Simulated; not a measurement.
**Al7In8NiSb16 (charge +1): geometry relaxation (part 1 of 4)**

- system: Al7In8NiSb16 (defect cell, 32 atoms in the cell, total charge +1)
- method: DFT PBE, scalar-relativistic, plane waves, PAW, spin-polarised

The structure derives from a Materials Project entry. It belongs to a series of runs on one base structure; here: Ni on a Al site (a), charge +1, atoms relaxed at the host's cell. Figures and captions count atoms from 1; the log counts them from 0 in places.

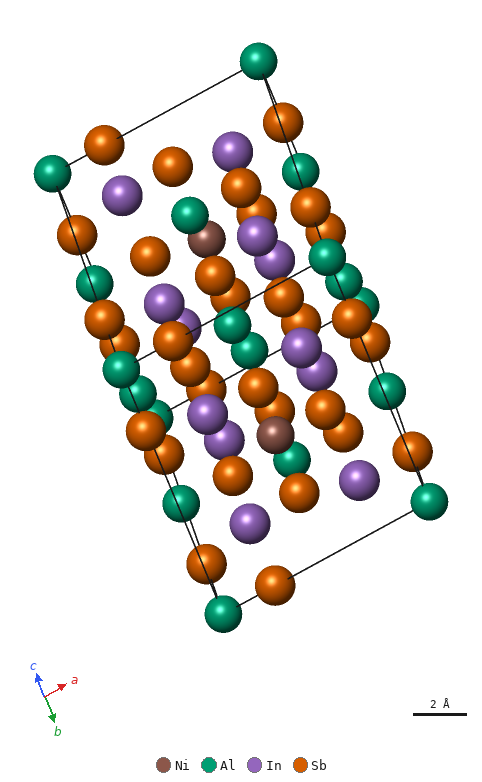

The structure as given in the input (spheres-only view of the cell of the calculation, seen at an oblique angle). An atom can appear more than once, as a periodic image.

Input file:
```yaml
crystal:
  lattice:
    - [0.0, -9.0766373444, 6.430710872]
    - [-9.0766373444, 0.0, -6.430710872]
    - [9.0766373444, 0.0, -6.430710872]
  atoms:
    - { symbol: Ni, position: [0.5018622842, 0.4981381308, 0.9991789888], spin: 2.0 }
    - { symbol: Al, position: [1.0029227237, 0.7498555819, 0.2497032081] }
    - { symbol: Al, position: [0.5003355065, 0.7524495837, 0.7497151101] }
    - { symbol: Al, position: [0.5003113882, 0.2498365078, 0.2522539122] }
    - { symbol: Al, position: [1.0003669312, 0.4998712206, 0.4997379307] }
    - { symbol: Al, position: [1.0003944317, 0.9998812806, 0.9997224313] }
    - { symbol: Al, position: [0.5004395372, 0.999922402, 0.4997881322] }
    - { symbol: Al, position: [0.9978350013, 0.2473223037, 0.7472274727] }
    - { symbol: In, position: [0.2522062082, 0.0091467236, 0.7546435768] }
    - { symbol: In, position: [0.7484532649, 0.257333061, 0.0027974175] }
    - { symbol: In, position: [0.2522139886, 0.2547740373, 0.5088848356] }
    - { symbol: In, position: [0.2547442015, 0.7449049838, -0.0033137117] }
    - { symbol: In, position: [0.7459830128, -0.009404122, 0.2423071619] }
    - { symbol: In, position: [0.7484978465, 0.5029282483, 0.7571776836] }
    - { symbol: In, position: [0.2547205303, 0.4968138421, 0.2448162429] }
    - { symbol: In, position: [0.746031129, 0.7424613468, 0.4904934455] }
    - { symbol: Sb, position: [0.2516502844, 0.0068618483, 0.0101336696] }
    - { symbol: Sb, position: [0.7490450871, 0.2556488363, 0.2588795736] }
    - { symbol: Sb, position: [0.2616541352, 0.2779794023, 0.7748197155] }
    - { symbol: Sb, position: [0.2528336169, 0.7567353491, 0.2566294512] }
    - { symbol: Sb, position: [0.7479992424, 0.0042955614, 0.5041663501] }
    - { symbol: Sb, position: [0.7399410615, 0.5191331625, 0.0181153597] }
    - { symbol: Sb, position: [0.2516495307, 0.5103170079, 0.5067865547] }
    - { symbol: Sb, position: [0.7490577909, 0.7590061962, 0.7555394656] }
    - { symbol: Sb, position: [0.5003566909, 0.9954647014, 0.7429035759] }
    - { symbol: Sb, position: [0.9969366412, 0.2407420421, 0.989336099] }
    - { symbol: Sb, position: [0.5003919178, 0.2430357528, 0.4952875403] }
    - { symbol: Sb, position: [0.5011841607, 0.7208481334, 0.9825542259] }
    - { symbol: Sb, position: [1.0036699944, 0.9927525018, 0.2438945295] }
    - { symbol: Sb, position: [0.9970004708, 0.4894242411, 0.7405977954] }
    - { symbol: Sb, position: [0.5005136761, 0.4819250342, 0.2212530025] }
    - { symbol: Sb, position: [1.0037393155, 0.7441036238, 0.4926516052] }
  host:
    lattice:
      - [4.5383186722, 0.0, 0.0]
      - [0.0, 4.5383186722, 0.0]
      - [0.0, 0.0, 6.430710872]
    atoms:
      - { symbol: Al, position: [0.0, 0.0, 0.0] }
      - { symbol: In, position: [0.5, 0.5, 0.5] }
      - { symbol: Sb, position: [0.0, 0.5, 0.2323865338] }
      - { symbol: Sb, position: [0.5, 0.0, 0.7676134662] }
total_charge: 1
basis:
  ecutwfc: 420
  xc_grid: 2
kpoints:
  mp_grid: { grid: [2, 2, 2], shift: [0.5, 0.5, 0.5] }
hamiltonian:
  xc: pbe
scf:
  occupations: { method: gaussian, width: 0.02 }
output:
  forces: true
  stress: false
  eigenvalues: true
  populations: true
  charged_corrections:
    defect_position: [0.5, 0.5, 1.0]
    epsilon: [[18.0148, 0.0, 0.0], [0.0, 18.0148, 0.0], [0.0, 0.0, 16.9512]]
  write_density: true
  write_potential: true
  elf: true
  volumetric_format: npy
magnetization:
  spin_polarized: true
relax:
  adjacent_minimum: "off"
  f_tol: 0.025
  max_steps: 45
```

Launch command:
```bash
dft run input.yaml --threads 4 --pin off --max-ram 10240MiB --backend cpu --events-out ev --progress --plain --runs-dir out
```

Output:
```
Engine: dft, aarch64-unknown-linux-gnu
Pseudopotentials: kind: paw
Pseudopotential: Ni, paw, valence charge 18, recommended cutoff 420 eV (normal), Ni.paw
Pseudopotential: Al, paw, valence charge 3, recommended cutoff 420 eV (normal), Al.paw
Pseudopotential: In, paw, valence charge 13, recommended cutoff 420 eV (normal), In.paw
Pseudopotential: Sb, paw, valence charge 15, recommended cutoff 420 eV (normal), Sb.paw
Functional definition: PBE
  parameter kappa = 0.804
  parameter beta = 0.06672455060314922
  exchange = pbe_x(kappa = kappa, mu = beta*pi^2/3)
  correlation = pbe_c(beta = beta)
Crystal: 32 atoms, lattice volume = 1059.593 Å³
Basis set: ecut = 420 eV, 20833 PW (Γ), exchange–correlation on 150×150×150 points (8 copies of the dense FFT grid, shifted against one another)
Bands: 231, of which v1, the nominal top of the filled ones, is band 191 counted from 1 (190 counted from 0)
Symmetry: 1 space group operations
Space group: P1 (ITA 1), of the structure as read, at distance tolerance 1.0e-4 Å
Magnetic group: BNS 1.1 (UNI 1), of the structure as read, at distance tolerance 1.0e-4 Å
k-points: 4 of 8 (time reversal used)
Non-local potential: Ni, projectors of the file, l = 0: 3, l = 1: 2, l = 2: 3, l = 3: 1
Non-local potential: Al, projectors of the file, l = 0: 2, l = 1: 2, l = 2: 1
Non-local potential: In, projectors of the file, l = 0: 2, l = 1: 2, l = 2: 2, l = 3: 2
Non-local potential: Sb, projectors of the file, l = 0: 2, l = 1: 2, l = 2: 2, l = 3: 2
PAW form: soft (Blöchl's): semilocal exchange-correlation on the pseudo side does not see the compensation charge
PAW one-centre angular grid: Ni, 590 points (default); XC on 64 Gauss nodes
PAW one-centre angular grid: Al, 110 points (default); XC on 64 Gauss nodes
PAW one-centre angular grid: In, 590 points (default); XC on 64 Gauss nodes
PAW one-centre angular grid: Sb, 590 points (default); XC on 64 Gauss nodes
Initial density: superposition of atomic densities (chi_scale 0.1, normalization cell)
Starting moments: Σ|m| = 2 μB on 1 of 32 sites
Initial wavefunctions: pseudopotential atomic-orbital guess
Functional: x = pbe(κ = 0.804, μ = 0.2195149727645171), c = pbe(β = 0.06672455060314922)
iter 1 solved again at ethr=2.82e-3 eV; its pass at ethr=3.10e-3 eV (dr2=1.08e1 eV) is discarded
SCF iter   1: F=—  HF=-158145.078033 eV  |F-HF|=—  |Δ(HF+E_count)|=         —  Δρ=2.12e-2 (↑1.23e-2 ↓2.12e-2)  dr2=1.08e1  dr2_m=9.93e-1  M=2.319 μB ∫|m|=2.335 μB  β_m=0.30  ethr=2.82e-3  ⟨swp⟩=2.0  Hψ=8979  notcnv=0
Mixer restart at iter 1: flushing history
preconditioner: auto → Kerker (q_TF=auto, 2.302 Å⁻¹)  [metal: Δε(μ)=0.013 eV  Ē_g=10.756 eV  σ=0.020 eV  W_gap=0.34  n_scr=224 (ndim 8)  ℏωp=16.7 eV  f_vac=0.004  D(μ)=35.68/eV (n_scr^D=248)]
spin=Collinear: Kerker preconditioning applied to the charge; magnetization (m = ρ↑ − ρ↓) channel mixes plain (no charge-response kernel on spin).
SCF iter   2: F=—  HF=-158145.717261 eV  |F-HF|=—  |Δ(HF+E_count)|=   6.39e-1  Δρ=1.34e-2 (↑1.13e-2 ↓1.34e-2)  dr2=5.81e0  dr2_m=5.75e-1  M=2.204 μB ∫|m|=2.240 μB  β_m=0.62  ethr=2.82e-3  ⟨swp⟩=2.2  Hψ=2520  notcnv=0
SCF iter   3: F=—  HF=-158146.395099 eV  |F-HF|=—  |Δ(HF+E_count)|=   6.78e-1  Δρ=2.61e-2 (↑7.69e-3 ↓2.61e-2)  dr2=1.10e1  dr2_m=8.85e-1  M=1.221 μB ∫|m|=1.332 μB  β_m=0.48  ethr=1.52e-3  ⟨swp⟩=2.4  Hψ=3720  notcnv=0  defer=260
SCF iter   4: F=—  HF=-158145.728297 eV  |F-HF|=—  |Δ(HF+E_count)|=   6.67e-1  Δρ=4.91e-3 (↑4.91e-3 ↓4.50e-3)  dr2=3.87e-1  dr2_m=1.67e-1  M=1.000 μB ∫|m|=1.131 μB  β_m=0.74  ethr=1.52e-3  ⟨swp⟩=3.9  Hψ=3717  notcnv=0  defer=255
SCF iter   5: F=—  HF=-158145.828754 eV  |F-HF|=—  |Δ(HF+E_count)|=   1.00e-1  Δρ=1.47e-3 (↑8.45e-4 ↓1.47e-3)  dr2=3.19e-2  dr2_m=8.42e-3  M=0.991 μB ∫|m|=1.007 μB  β_m=0.79  ethr=1.01e-4  ⟨swp⟩=3.0  Hψ=3736  notcnv=0  defer=260
preconditioner: auto → Resta (q_TF=auto, 2.302 Å⁻¹)  ε∞=3.4  [insulator: Δε(μ)=0.033 eV  Ē_g=10.860 eV  σ=0.020 eV  W_gap=0.58  n_scr=224 (ndim 8)  ℏωp=16.7 eV  f_vac=0.046  D(μ)=22.00/eV (n_scr^D=134)  ε∞_Penn≈3.4]
spin=Collinear: Resta preconditioning applied to the charge; magnetization (m = ρ↑ − ρ↓) channel mixes plain (no charge-response kernel on spin).
SCF iter   6: F=—  HF=-158145.849329 eV  |F-HF|=—  |Δ(HF+E_count)|=         —  Δρ=1.04e-3 (↑8.67e-4 ↓1.04e-3)  dr2=3.55e-2  dr2_m=4.53e-4  M=0.998 μB ∫|m|=1.011 μB  β_m=0.79  ethr=8.36e-6  ⟨swp⟩=2.0  Hψ=3436  notcnv=0  defer=260
SCF iter   7: F=—  HF=-158145.854612 eV  |F-HF|=—  |Δ(HF+E_count)|=   5.28e-3  Δρ=2.41e-4 (↑1.34e-4 ↓2.41e-4)  dr2=1.64e-3  dr2_m=1.32e-4  M=0.995 μB ∫|m|=1.008 μB  β_m=0.89  ethr=8.36e-6  ⟨swp⟩=2.0  Hψ=3418  notcnv=0  defer=260
SCF iter   8: F=—  HF=-158145.856856 eV  |F-HF|=—  |Δ(HF+E_count)|=   2.24e-3  Δρ=1.79e-4 (↑1.79e-4 ↓1.70e-4)  dr2=9.93e-4  dr2_m=2.82e-6  M=0.995 μB ∫|m|=1.008 μB  β_m=0.95  ethr=4.30e-7  ⟨swp⟩=2.0  Hψ=3409  notcnv=0  defer=260
SCF iter   9: F=—  HF=-158145.857045 eV  |F-HF|=—  |Δ(HF+E_count)|=   1.89e-4  Δρ=2.76e-5 (↑2.60e-5 ↓2.76e-5)  dr2=1.49e-4  dr2_m=6.60e-7  M=0.995 μB ∫|m|=1.008 μB  β_m=0.80  ethr=2.60e-7  ⟨swp⟩=2.0  Hψ=3392  notcnv=0  defer=260
SCF iter  10: F=—  HF=-158145.857059 eV  |F-HF|=—  |Δ(HF+E_count)|=   1.39e-5  Δρ=5.16e-5 (↑3.42e-5 ↓5.16e-5)  dr2=6.62e-5  dr2_m=8.48e-7  M=0.996 μB ∫|m|=1.009 μB  β_m=0.90  ethr=3.90e-8  ⟨swp⟩=2.0  Hψ=2796  notcnv=0  defer=260
SCF iter  11: F=—  HF=-158145.857065 eV  |F-HF|=—  |Δ(HF+E_count)|=   5.75e-6  Δρ=1.74e-5 (↑9.65e-6 ↓1.74e-5)  dr2=6.89e-6  dr2_m=1.71e-7  M=0.996 μB ∫|m|=1.009 μB  β_m=0.86  ethr=1.73e-8  ⟨swp⟩=2.0  Hψ=2170  notcnv=0  defer=260
SCF iter  12: F=—  HF=-158145.857066 eV  |F-HF|=—  |Δ(HF+E_count)|=   1.18e-6  Δρ=3.09e-5 (↑1.62e-5 ↓3.09e-5)  dr2=2.55e-5  dr2_m=5.42e-7  M=0.996 μB ∫|m|=1.009 μB  β_m=0.72  ethr=1.80e-9  ⟨swp⟩=2.0  Hψ=3378  notcnv=0  defer=260
SCF iter  13: F=—  HF=-158145.857065 eV  |F-HF|=—  |Δ(HF+E_count)|=   6.84e-7  Δρ=2.01e-5 (↑1.11e-5 ↓2.01e-5)  dr2=1.06e-5  dr2_m=2.01e-7  M=0.996 μB ∫|m|=1.009 μB  β_m=0.67  ethr=1.80e-9  ⟨swp⟩=15.6  Hψ=15482  notcnv=0
SCF iter  14: F=-158145.857064 eV  HF=-158145.857065 eV  |F-HF|=3.27e-7  |Δ(HF+E_count)|=   4.67e-7  Δρ=3.64e-6 (↑1.97e-6 ↓3.64e-6)  dr2=3.48e-7  dr2_m=7.19e-9  M=0.996 μB ∫|m|=1.009 μB  ethr=1.80e-9  ⟨swp⟩=10.9  Hψ=11613  notcnv=0
SCF 1 converged in 14 iterations: F = -158145.857064 eV  dr2 = 3.48e-7
  greatest PAW one-centre occupation: 1.001 electrons in one spin orbital (limit 2), on the Ni atom at site 0 (counted from 0), in its partial waves of l = 1
relax step   1: F+E_penalty+E_count = -158145.85706433 eV  Δ(F+E_penalty+E_count) = +0.000e0 eV  max|allowed force component| = 2.149e-1 eV/Å  Δτ_max = 0.0000 Å  (14 SCF iters, dr2 threshold 1.56e-5 eV, accepted)
Initial density: handed on by an earlier stage of this run
Starting moments: Σ|m| = 2 μB on 1 of 32 sites; this step starts from the density that it was given
Initial wavefunctions: those handed on with the density
iter 1 solved again at ethr=5.73e-6 eV; its pass at ethr=3.10e-3 eV (dr2=2.19e-2 eV) is discarded
SCF iter   1: F=—  HF=-158145.849853 eV  |F-HF|=—  |Δ(HF+E_count)|=         —  Δρ=2.09e-3 (↑1.80e-3 ↓2.09e-3)  dr2=2.36e-2  dr2_m=2.96e-2  M=0.998 μB ∫|m|=1.011 μB  β_m=0.65  ethr=5.73e-6  ⟨swp⟩=3.0  Hψ=5414  notcnv=0  defer=254
preconditioner: auto → Resta (q_TF=auto, 2.302 Å⁻¹)  ε∞=3.4  [insulator: Δε(μ)=0.039 eV  Ē_g=10.852 eV  σ=0.020 eV  W_gap=0.51  n_scr=224 (ndim 8)  ℏωp=16.7 eV  f_vac=0.066  D(μ)=20.22/eV (n_scr^D=134)  ε∞_Penn≈3.4]
spin=Collinear: Resta preconditioning applied to the charge; magnetization (m = ρ↑ − ρ↓) channel mixes plain (no charge-response kernel on spin).
SCF iter   2: F=—  HF=-158145.860392 eV  |F-HF|=—  |Δ(HF+E_count)|=   1.05e-2  Δρ=7.36e-4 (↑6.36e-4 ↓7.36e-4)  dr2=3.16e-3  dr2_m=3.61e-3  M=0.999 μB ∫|m|=1.011 μB  β_m=0.61  ethr=5.73e-6  ⟨swp⟩=2.0  Hψ=3442  notcnv=0  defer=254
SCF iter   3: F=—  HF=-158145.863061 eV  |F-HF|=—  |Δ(HF+E_count)|=   2.67e-3  Δρ=3.35e-4 (↑3.35e-4 ↓2.35e-4)  dr2=1.91e-3  dr2_m=1.28e-4  M=0.999 μB ∫|m|=1.011 μB  β_m=0.56  ethr=8.27e-7  ⟨swp⟩=2.0  Hψ=3432  notcnv=0  defer=254
SCF iter   4: F=—  HF=-158145.862788 eV  |F-HF|=—  |Δ(HF+E_count)|=   2.73e-4  Δρ=1.68e-4 (↑1.28e-4 ↓1.68e-4)  dr2=6.09e-4  dr2_m=1.06e-5  M=0.998 μB ∫|m|=1.011 μB  β_m=0.49  ethr=5.00e-7  ⟨swp⟩=2.0  Hψ=3435  notcnv=0  defer=254
SCF iter   5: F=—  HF=-158145.862717 eV  |F-HF|=—  |Δ(HF+E_count)|=   7.12e-5  Δρ=5.56e-5 (↑2.85e-5 ↓5.56e-5)  dr2=5.57e-5  dr2_m=5.14e-6  M=0.998 μB ∫|m|=1.011 μB  β_m=0.71  ethr=1.60e-7  ⟨swp⟩=2.0  Hψ=3392  notcnv=0  defer=254
SCF iter   6: F=—  HF=-158145.862736 eV  |F-HF|=—  |Δ(HF+E_count)|=   1.91e-5  Δρ=1.86e-5 (↑9.76e-6 ↓1.86e-5)  dr2=8.82e-6  dr2_m=9.59e-7  M=0.998 μB ∫|m|=1.011 μB  β_m=0.76  ethr=1.46e-8  ⟨swp⟩=2.0  Hψ=3373  notcnv=0  defer=254
SCF iter   7: F=—  HF=-158145.862739 eV  |F-HF|=—  |Δ(HF+E_count)|=   2.82e-6  Δρ=4.22e-6 (↑4.22e-6 ↓3.19e-6)  dr2=8.02e-7  dr2_m=7.78e-8  M=0.998 μB ∫|m|=1.011 μB  β_m=0.80  ethr=2.31e-9  ⟨swp⟩=2.0  Hψ=3354  notcnv=0  defer=254
SCF iter   8: F=—  HF=-158145.862739 eV  |F-HF|=—  |Δ(HF+E_count)|=   4.69e-7  Δρ=1.07e-5 (↑6.64e-6 ↓1.07e-5)  dr2=3.39e-6  dr2_m=4.52e-8  M=0.998 μB ∫|m|=1.011 μB  β_m=0.83  ethr=2.10e-10  ⟨swp⟩=2.0  Hψ=2330  notcnv=0  defer=254
SCF iter   9: F=-158145.862738 eV  HF=-158145.862739 eV  |F-HF|=8.25e-7  |Δ(HF+E_count)|=   5.13e-8  Δρ=5.84e-6 (↑3.17e-6 ↓5.84e-6)  dr2=8.68e-7  dr2_m=1.84e-8  M=0.998 μB ∫|m|=1.011 μB  ethr=2.10e-10  ⟨swp⟩=14.8  Hψ=13242  notcnv=0
SCF 2 converged in 9 iterations: F = -158145.862738 eV  dr2 = 8.68e-7
relax step   2: F+E_penalty+E_count = -158145.86273825 eV  Δ(F+E_penalty+E_count) = -5.674e-3 eV  max|allowed force component| = 1.468e-1 eV/Å  Δτ_max = 0.0692 Å  (9 SCF iters, dr2 threshold 2.89e-6 eV, accepted)
SCF iter   1: F=—  HF=-158145.878335 eV  |F-HF|=—  |Δ(HF+E_count)|=         —  Δρ=4.86e-4 (↑4.48e-4 ↓4.86e-4)  dr2=4.43e-3  dr2_m=7.38e-4  M=0.992 μB ∫|m|=1.004 μB  β_m=0.65  ethr=1.47e-5  ⟨swp⟩=3.8  Hψ=4102  notcnv=0  defer=254
preconditioner: auto → Resta (q_TF=auto, 2.302 Å⁻¹)  ε∞=3.4  [insulator: Δε(μ)=0.033 eV  Ē_g=10.848 eV  σ=0.020 eV  W_gap=0.58  n_scr=224 (ndim 8)  ℏωp=16.7 eV  f_vac=0.066  D(μ)=21.87/eV (n_scr^D=134)  ε∞_Penn≈3.4]
spin=Collinear: Resta preconditioning applied to the charge; magnetization (m = ρ↑ − ρ↓) channel mixes plain (no charge-response kernel on spin).
SCF iter   2: F=—  HF=-158145.878321 eV  |F-HF|=—  |Δ(HF+E_count)|=   1.40e-5  Δρ=1.71e-4 (↑1.60e-4 ↓1.71e-4)  dr2=6.47e-4  dr2_m=8.88e-5  M=0.991 μB ∫|m|=1.004 μB  β_m=0.59  ethr=1.16e-6  ⟨swp⟩=2.0  Hψ=3582  notcnv=0  defer=254
SCF iter   3: F=—  HF=-158145.878402 eV  |F-HF|=—  |Δ(HF+E_count)|=   8.11e-5  Δρ=6.45e-5 (↑6.45e-5 ↓6.30e-5)  dr2=1.37e-4  dr2_m=6.43e-6  M=0.991 μB ∫|m|=1.004 μB  β_m=0.70  ethr=1.69e-7  ⟨swp⟩=2.0  Hψ=2096  notcnv=0  defer=254
SCF iter   4: F=—  HF=-158145.878438 eV  |F-HF|=—  |Δ(HF+E_count)|=   3.59e-5  Δρ=6.19e-5 (↑5.87e-5 ↓6.19e-5)  dr2=1.08e-4  dr2_m=1.77e-7  M=0.990 μB ∫|m|=1.003 μB  β_m=0.56  ethr=3.59e-8  ⟨swp⟩=2.0  Hψ=3385  notcnv=0  defer=254
SCF iter   5: F=—  HF=-158145.878424 eV  |F-HF|=—  |Δ(HF+E_count)|=   1.39e-5  Δρ=1.69e-5 (↑1.69e-5 ↓1.39e-5)  dr2=5.81e-6  dr2_m=4.42e-7  M=0.990 μB ∫|m|=1.003 μB  β_m=0.58  ethr=2.82e-8  ⟨swp⟩=2.0  Hψ=3378  notcnv=0  defer=254
SCF iter   6: F=—  HF=-158145.878425 eV  |F-HF|=—  |Δ(HF+E_count)|=   1.31e-6  Δρ=7.57e-6 (↑4.43e-6 ↓7.57e-6)  dr2=1.17e-6  dr2_m=1.57e-7  M=0.990 μB ∫|m|=1.003 μB  β_m=0.75  ethr=1.52e-9  ⟨swp⟩=2.0  Hψ=3378  notcnv=0  defer=254
SCF iter   7: F=—  HF=-158145.878426 eV  |F-HF|=—  |Δ(HF+E_count)|=   1.32e-6  Δρ=2.92e-6 (↑1.48e-6 ↓2.92e-6)  dr2=2.68e-7  dr2_m=2.74e-8  M=0.990 μB ∫|m|=1.003 μB  β_m=0.82  ethr=3.07e-10  ⟨swp⟩=2.0  Hψ=2877  notcnv=0  defer=254
iter 8 did not close the SCF: its close was put off for a magnetic moment that had not settled (scf_convergence_deferred on its scf_iter line)
SCF iter   8: F=-158145.878426 eV  HF=-158145.878427 eV  |F-HF|=2.17e-7  |Δ(HF+E_count)|=   1.61e-7  Δρ=3.43e-6 (↑8.46e-7 ↓3.43e-6)  dr2=2.45e-7  dr2_m=1.81e-8  M=0.990 μB ∫|m|=1.003 μB  β_m=0.87  ethr=7.01e-11  ⟨swp⟩=14.8  Hψ=13472  notcnv=0
SCF iter   9: F=-158145.878427 eV  HF=-158145.878427 eV  |F-HF|=3.11e-8  |Δ(HF+E_count)|=  4.37e-10  Δρ=7.93e-7 (↑7.61e-7 ↓7.93e-7)  dr2=3.37e-8  dr2_m=3.36e-11  M=0.990 μB ∫|m|=1.003 μB  ethr=6.40e-11  ⟨swp⟩=6.4  Hψ=10467  notcnv=0
SCF 3 converged in 9 iterations: F = -158145.878427 eV  dr2 = 3.37e-8
relax step   3: F+E_penalty+E_count = -158145.87842652 eV  Δ(F+E_penalty+E_count) = -1.569e-2 eV  max|allowed force component| = 1.466e-2 eV/Å  Δτ_max = 0.0357 Å  (9 SCF iters, dr2 threshold 1.35e-6 eV, accepted)
iter 1 solved again at ethr=1.00e-12 eV; its pass at ethr=3.10e-3 eV (dr2=3.26e-9 eV) is discarded
SCF iter   1: F=—  HF=-158145.878427 eV  |F-HF|=—  |Δ(HF+E_count)|=         —  Δρ=4.62e-7 (↑4.62e-7 ↓3.56e-7)  dr2=3.28e-9  dr2_m=1.39e-9  M=0.990 μB ∫|m|=1.003 μB  β_m=0.65  ethr=1.00e-12  ⟨swp⟩=2.0  Hψ=5763  notcnv=0
preconditioner: auto → Resta (q_TF=auto, 2.302 Å⁻¹)  ε∞=3.4  [insulator: Δε(μ)=0.032 eV  Ē_g=10.846 eV  σ=0.020 eV  W_gap=0.57  n_scr=224 (ndim 8)  ℏωp=16.7 eV  f_vac=0.066  D(μ)=21.91/eV (n_scr^D=134)  ε∞_Penn≈3.4]
spin=Collinear: Resta preconditioning applied to the charge; magnetization (m = ρ↑ − ρ↓) channel mixes plain (no charge-response kernel on spin).
SCF iter   2: F=-158145.878427 eV  HF=-158145.878427 eV  |F-HF|=2.91e-10  |Δ(HF+E_count)|=  5.82e-11  Δρ=1.91e-7 (↑1.91e-7 ↓6.83e-8)  dr2=8.09e-10  dr2_m=7.92e-11  M=0.990 μB ∫|m|=1.003 μB  ethr=1.00e-12  ⟨swp⟩=5.0  Hψ=9929  notcnv=0
SCF 4 converged in 2 iterations: F = -158145.878427 eV  dr2 = 8.09e-10
relax step   4: F+E_penalty+E_count = -158145.87842655 eV  Δ(F+E_penalty+E_count) = -2.948e-8 eV  max|allowed force component| = 1.466e-2 eV/Å  Δτ_max = 0.0000 Å  (2 SCF iters, accepted)
```

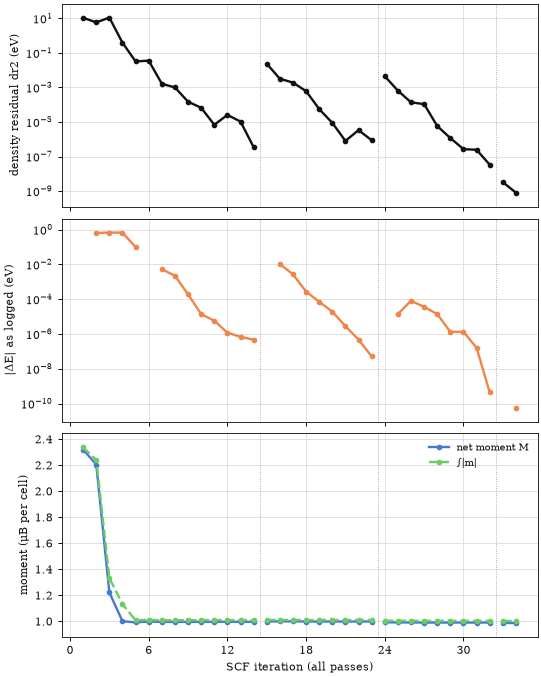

Convergence of the self-consistent field: density residual dr2, size of the energy change and magnetic moment against the SCF iteration. The dotted lines part the SCF passes of the relaxation: geometry steps, rejected trials and re-solves on a re-selected basis. The passes take 14, 9, 9 and 2 iterations. The net moment goes from 2.3 to 1.0 μB per cell.

Cost: the PBE relaxation behind this (32 atoms in its input) took 9.9 min (wall time) on 4 threads of Arm Neoverse V1, with a peak memory of 5 GiB. The machine was shared, so the time is rough. The program was a development build.
